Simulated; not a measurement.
## Band-structure calculation, with input and output: ScAl2N3

- system: ScAl2N3 (P6/mmm, 6 atoms in the cell)
- method: DFT PBE, scalar-relativistic, plane waves, PAW, no spin polarisation

The structure was made by a generator, so it may or may not be a known phase. Figures and captions count atoms from 1; the log counts them from 0 in places.

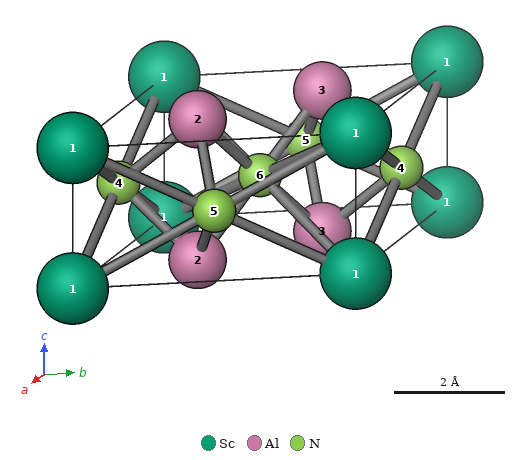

The structure as given in the input (ball-and-stick view of the cell of the calculation, seen slightly off an axis; atoms are numbered from 1 in the order of the input). An atom can appear more than once, as a periodic image.

Input
```yaml
crystal:
  lattice:
    - [5.257578174, 0.0, 0.0]
    - [-2.628789087, 4.553196261, 0.0]
    - [0.0, 0.0, 2.6519489893]
  atoms:
    - { symbol: Sc, position: [0.0, 0.0, 0.0] }
    - { symbol: Al, position: [0.6666666667, 0.3333333333, 0.0] }
    - { symbol: Al, position: [0.3333333333, 0.6666666667, 0.0] }
    - { symbol: "N", position: [0.5, 0.0, 0.5] }
    - { symbol: "N", position: [0.0, 0.5, 0.5] }
    - { symbol: "N", position: [0.5, 0.5, 0.5] }
basis:
  ecutwfc: 420
kpoints:
  mp_grid: { grid: [12, 12, 14] }
  band_path:
    path:
      - [[0.0, 0.0, 0.0], [0.5, 0.0, 0.0], [0.33333333, 0.33333333, 0.0], [0.0, 0.0, 0.0], [0.0, 0.0, 0.5], [0.5, 0.0, 0.5], [0.33333333, 0.33333333, 0.5], [0.0, 0.0, 0.5]]
      - [[0.5, 0.0, 0.5], [0.5, 0.0, 0.0]]
      - [[0.33333333, 0.33333333, 0.5], [0.33333333, 0.33333333, 0.0]]
    npoints: 14
hamiltonian:
  xc: pbe
scf:
  occupations: { method: gaussian, width: 0.1 }
  n_extra_bands: 15
output:
  forces: true
  stress: true
  eigenvalues: true
  populations: true
  dos: { projected: true, de: 0.02, nscf_kmesh: { grid: [15, 15, 17] } }
  bader: true
  write_density: true
  write_potential: true
  elf: true
  volumetric_format: npy
checkpoint:
  read: start.run
  write: ck
  compress: false
  write_wavefunctions: false
  write_every: 100000
```

Machine: 1 thread of Intel Xeon @ 2.50GHz (Skylake/Cascade Lake), 189 GiB of memory available, shared host.

Command:
```bash
dft run input.yaml --threads 1 --pin off --max-ram 2560MiB --backend cpu --events-out ev --progress --plain --runs-dir out
```

Log
```
Warning: checkpoint.read: spin treatment differs: saved collinear, current unpolarized; the saved charge density seeds this run and the saved magnetisation is not carried: this deck is unpolarised; the saved density holds an absolute magnetisation of 8.3e-7 μB; saved orbitals and DFT+U occupations are not carried; the saved PAW projector densities are carried summed over spin
scf.n_extra_bands = 15 over 16 filled bands (N_el = 32.0): the run solves 31 bands
Engine: dft, x86_64-unknown-linux-gnu
Pseudopotentials: kind: paw
Pseudopotential: Sc, paw, valence charge 11, recommended cutoff 420 eV (normal), Sc.paw
Pseudopotential: Al, paw, valence charge 3, recommended cutoff 420 eV (normal), Al.paw
Pseudopotential: N, paw, valence charge 5, recommended cutoff 420 eV (normal), N.paw
Functional definition: PBE
  parameter kappa = 0.804
  parameter beta = 0.06672455060314922
  exchange = pbe_x(kappa = kappa, mu = beta*pi^2/3)
  correlation = pbe_c(beta = beta)
Crystal: 6 atoms, lattice volume = 63.484 Å³
Basis set: ecut = 420 eV, 1251 PW (Γ), exchange–correlation on 72×72×36 points (8 copies of the dense FFT grid, shifted against one another)
Bands: 31, of which v1, the nominal top of the filled ones, is band 16 counted from 1 (15 counted from 0)
Symmetry: 24 space group operations
Space group: P6/mmm (ITA 191), of the structure as read, at distance tolerance 4.0e-5 Å
k-points: 152 of 2016
Non-local potential: Sc, projectors of the file, l = 0: 3, l = 1: 2, l = 2: 3, l = 3: 1
Non-local potential: Al, projectors of the file, l = 0: 2, l = 1: 2, l = 2: 1
Non-local potential: N, projectors of the file, l = 0: 2, l = 1: 2, l = 2: 1
PAW form: soft (Blöchl's): semilocal exchange-correlation on the pseudo side does not see the compensation charge
PAW one-centre angular grid: Sc, 590 points (default); XC on 64 Gauss nodes
PAW one-centre angular grid: Al, 110 points (default); XC on 64 Gauss nodes
PAW one-centre angular grid: N, 110 points (default); XC on 64 Gauss nodes
Initial density: read from a saved state, or passed on in memory by an earlier SCF of this step, an earlier step, the calling program or the single point that the run made first
Initial wavefunctions: pseudopotential atomic-orbital guess
Functional: x = pbe(κ = 0.804, μ = 0.2195149727645171), c = pbe(β = 0.06672455060314922)
iter 1 solved again at ethr=4.44e-8 eV; its pass at ethr=3.10e-3 eV (dr2=1.42e-5 eV) is discarded
SCF iter   1: F=—  HF=-4364.242145 eV  |F-HF|=—  |Δ(HF+E_count)|=         —  Δρ=2.52e-6  dr2=2.11e-9  ethr=4.44e-8  ⟨swp⟩=2.8  Hψ=32190  notcnv=0
eigensolver tolerance schedule: the retry pair's looser diagonalisation over-reported the residual by 6717.84 of it (diagonalisation noise at 0.11 of the residual, at the tolerance the schedule requests for it); recorded, not acted on — ethr = c·dr2/N_el stays at c = 1.0e-1
preconditioner: auto → Kerker (q_TF=auto, 2.434 Å⁻¹)  [metal: Δε(μ)=0.017 eV  Ē_g=12.871 eV  σ=0.100 eV  W_gap=0.10  n_scr=14 (ndim 8)  ℏωp=22.8 eV  f_vac=0.000  D(μ)=1.92/eV (n_scr^D=6)]
iter 2 did not close the SCF: its close was put off for the readings that it lacked (scf_convergence_deferred on its scf_iter line)
SCF iter   2: F=-4364.242099 eV  HF=-4364.242099 eV  |F-HF|=8.55e-11  |Δ(HF+E_count)|=   4.63e-5  Δρ=1.06e-6  dr2=3.37e-10  ethr=6.61e-12  ⟨swp⟩=3.1  Hψ=8283  notcnv=0
iter 3 did not close the SCF: its close was put off for the readings that it lacked (scf_convergence_deferred on its scf_iter line)
SCF iter   3: F=-4364.242099 eV  HF=-4364.242099 eV  |F-HF|=4.73e-11  |Δ(HF+E_count)|=  1.07e-10  Δρ=7.32e-7  dr2=1.63e-10  ethr=1.05e-12  ⟨swp⟩=1.0  Hψ=4712  notcnv=0
iter 4 did not close the SCF: its close was put off for the readings that it lacked (scf_convergence_deferred on its scf_iter line)
SCF iter   4: F=-4364.242099 eV  HF=-4364.242099 eV  |F-HF|=1.00e-11  |Δ(HF+E_count)|=  8.09e-11  Δρ=3.36e-7  dr2=3.64e-11  ethr=1.00e-12  ⟨swp⟩=1.0  Hψ=4712  notcnv=0
iter 5 did not close the SCF: its close was put off for the readings that it lacked (scf_convergence_deferred on its scf_iter line)
SCF iter   5: F=-4364.242099 eV  HF=-4364.242099 eV  |F-HF|=4.55e-12  |Δ(HF+E_count)|=  1.09e-11  Δρ=2.47e-7  dr2=2.01e-11  ethr=1.00e-12  ⟨swp⟩=1.0  Hψ=4712  notcnv=0
SCF iter   6: F=-4364.242099 eV  HF=-4364.242099 eV  |F-HF|=2.73e-12  |Δ(HF+E_count)|=  6.37e-12  Δρ=1.46e-7  dr2=7.10e-12  ethr=1.00e-12  ⟨swp⟩=4.1  Hψ=16252  notcnv=0
SCF 1 converged in 6 iterations: F = -4364.242099 eV  dr2 = 7.10e-12
  greatest PAW one-centre occupation: 0.998 electrons in one spin orbital (limit 2), on the Sc atom at site 0 (counted from 0), in its partial waves of l = 0
NSCF: frozen V_eff on 129 k-points
NSCF: frozen V_eff on 243 k-points
SCF converged after 6 iterations
Free energy (F): -4364.242099 eV
Harris-Foulkes:  -4364.242099 eV  (|F-HF|=2.73e-12)
Internal energy: -4364.232488 eV  (E = F + TS)
E sigma→0 (E₀):  -4364.237293 eV
Entropy (-TS):   -0.009611 eV (-1.602 meV/atom)
Fermi energy:    10.744433 eV
--- Per-component energies (eV) ---
  E_band       = -72.191983
  E_kinetic    = 710.080713
  E_local      = -1289.307601  (includes V_loc(G=0)·N_el)
  E_nonlocal   = 240.604990
  E_hartree    = 434.861703
  E_xc         = -368.779098
  E_vxc        = -422.584030  (∫ρ·V_xc dr)
  E_paw        = -2271.713141  (= ΣΔE_a)
  E_vpaw       = -180.709748  (= ΣTr[D̂ρ^β])
  E_aug_tail   = 0.000297  (compensation charges beyond the density's cutoff)
  E_ewald      = -1819.980351
  E_smearing   = -0.009611  (= −TS)
  E_closure    = -0.000000  (closes the sum)
  Σ components = -4364.242099   (vs F -4364.242099, Δ=0.00e0)
--- Forces (eV/Å), atoms counted from 1 ---
  atom   1  Sc     0.00000000     0.00000000     0.00000000
  atom   2  Al    -0.00000000     0.00000000     0.00000000
  atom   3  Al    -0.00000000    -0.00000000     0.00000000
  atom   4  N      0.00000000    -0.00000000     0.00000000
  atom   5  N      0.00000000    -0.00000000     0.00000000
  atom   6  N     -0.00000000    -0.00000000     0.00000000
  max |Σ_I F_I| component: 1.85e-17 eV/Å
--- Stress (GPa, compression-positive) ---
       -0.015177      -0.000000       0.000000
       -0.000000      -0.015177       0.000000
        0.000000       0.000000       0.021360
  P = ⅓ Tr σ = -0.0030 GPa (-0.030 kbar)
--- Band table (eV; the first three rows and the last of 152) ---
  k-point 0: bands = ["-39.3609", "-18.0532", "-18.0532", "-17.2103", "-5.9739", "-3.1491", "-3.1491", "2.2632", "5.3949", "5.3949", "9.4271", "9.7520", "10.3556", "10.3556", "10.7347", "10.8741", "10.8741", "11.8647", "11.8647", "12.1156", "14.2156", "14.2156", "17.4086", "19.8176", "19.8176", "20.0661", "20.0661", "20.3946", "21.8827", "23.6070", "23.6070"]
  k-point 1: bands = ["-39.3514", "-18.0455", "-18.0455", "-17.2749", "-5.8983", "-3.0884", "-3.0884", "2.3372", "5.4483", "5.4483", "9.1010", "9.6614", "10.3799", "10.3799", "10.4447", "10.4447", "10.7742", "12.0119", "12.0119", "12.4416", "14.0738", "14.0738", "17.5940", "19.8533", "19.8533", "19.9577", "19.9577", "20.6770", "20.8105", "23.9322", "23.9322"]
  k-point 2: bands = ["-39.3248", "-18.0238", "-18.0238", "-17.4534", "-5.6764", "-2.9106", "-2.9106", "2.5529", "5.6021", "5.6021", "7.7959", "9.4993", "9.4993", "10.2948", "10.4458", "10.4458", "10.8862", "12.2366", "12.2366", "12.9692", "13.7197", "13.7197", "18.0210", "19.0624", "19.1670", "19.1670", "20.3027", "20.3027", "21.4227", "24.8106", "24.8106"]
  k-point 151: bands = ["-39.1656", "-18.4332", "-17.8966", "-17.8966", "-2.9341", "-2.9341", "-1.5719", "3.8477", "3.8477", "5.2462", "6.6673", "6.6673", "8.2011", "9.4103", "9.4103", "9.7878", "11.9554", "11.9554", "12.0355", "12.0355", "12.4052", "17.0939", "17.0939", "17.9017", "18.3828", "18.6483", "18.6483", "19.9408", "23.9341", "23.9341", "25.8301"]
--- Löwdin populations: 6 sites ---
  site symbol       q [e]
     0     Sc     10.0503
     1     Al      2.0213
     2     Al      2.0213
     3      N      5.8814
     4      N      5.8814
     5      N      5.8814
  spilling = 0.008219 (of n_electrons = 32.000000)
--- Bader charges: 6 sites ---
  site symbol  charge [e]  shift [e]
     0     Sc      1.3049     0.0000
     1     Al      2.4643     0.0013
     2     Al      2.4643     0.0013
     3      N     -2.0779     0.0009
     4      N     -2.0779     0.0009
     5      N     -2.0778     0.0009
  estimated error of the sums over rays = 3.4e-4 e
```

File bader_charges.tsv
```
# site	symbol	x_ang	y_ang	z_ang	partial_charge_e	electrons	volume_ang3	relative_density_drop	shared_charge_e	partial_wave_shift_e
# quadrature_error_electrons = 3.4e-4
0	Sc	0.0000	0.0000	0.0000	1.30485	19.69515	12.96	-	1.30485	0.00001
1	Al	2.6288	1.5177	0.0000	2.46433	10.53567	3.62	-	2.46433	0.00129
2	Al	0.0000	3.0355	0.0000	2.46433	10.53567	3.62	-	2.46433	0.00129
3	N	2.6288	0.0000	1.3260	-2.07785	9.07785	14.43	-	-2.07785	0.00086
4	N	-1.3144	2.2766	1.3260	-2.07785	9.07785	14.43	-	-2.07785	0.00086
5	N	1.3144	2.2766	1.3260	-2.07781	9.07781	14.43	-	-2.07781	0.00086
```

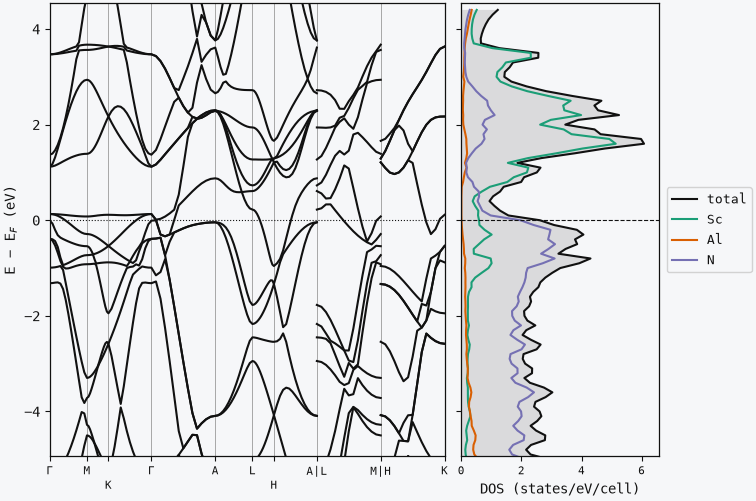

Band structure along Γ–M–K–Γ–A–L–H–A|L–M|H–K and density of states (projected on Löwdin-orthogonalised atomic shells), with energies from the Fermi level. Bands cross the Fermi level: a metal at this level of theory.

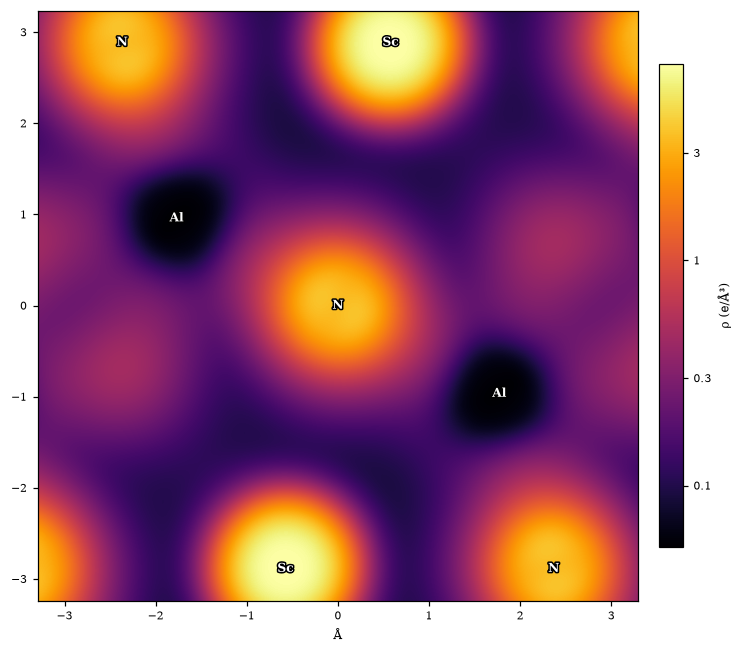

Valence charge density (pseudo) on the (111) plane of the conventional cell. The section cuts through Sc, Al and N sites. Al–N (2.02 Å): ρ at the midpoint is about 0.53 e/Å³. Sc–N (2.94 Å): ρ is about 0.12 e/Å³ halfway. Away from the nuclei the density in this plane falls to 0.09 e/Å³ at its lowest. Core electrons are frozen (PAW), so the fields are smoothed inside the atomic spheres.

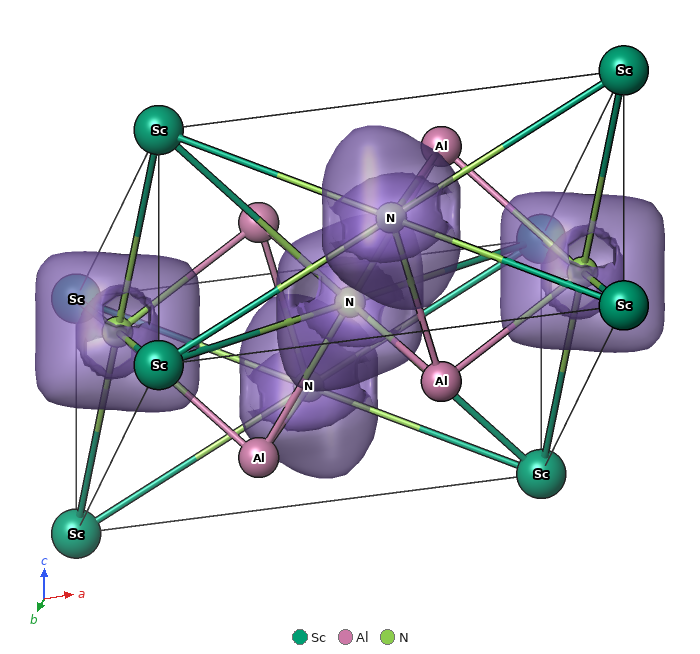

Isosurface of the ELF at 0.75 (purple), seen at an oblique angle. Core shells and regions of very low density are left out. Sticks mark near contacts. The outline is the cell set on symmetry axes. Values along the shortest contacts: Al–N (2.02 Å): the ELF is about 0.80 at the midpoint. Sc–N (2.94 Å): the ELF is about 0.15 at the midpoint; no shared pair; the contact is polar.

Key numbers

| quantity | value |
| --- | --- |
| outcome | converged |
| space group (tolerance 0.01 Å) | P6/mmm (191) |
| electrons treated | 32 |
| free energy | −4364.2421 eV |
| Fermi energy | 10.744 eV |
| gap on the k-point mesh | none (metallic) |
| pressure | 0.00 GPa |
| largest force (length of the vector) | under 0.001 eV/Å |
| wall time | 2.3 min |
| peak memory | 0.59 GiB |
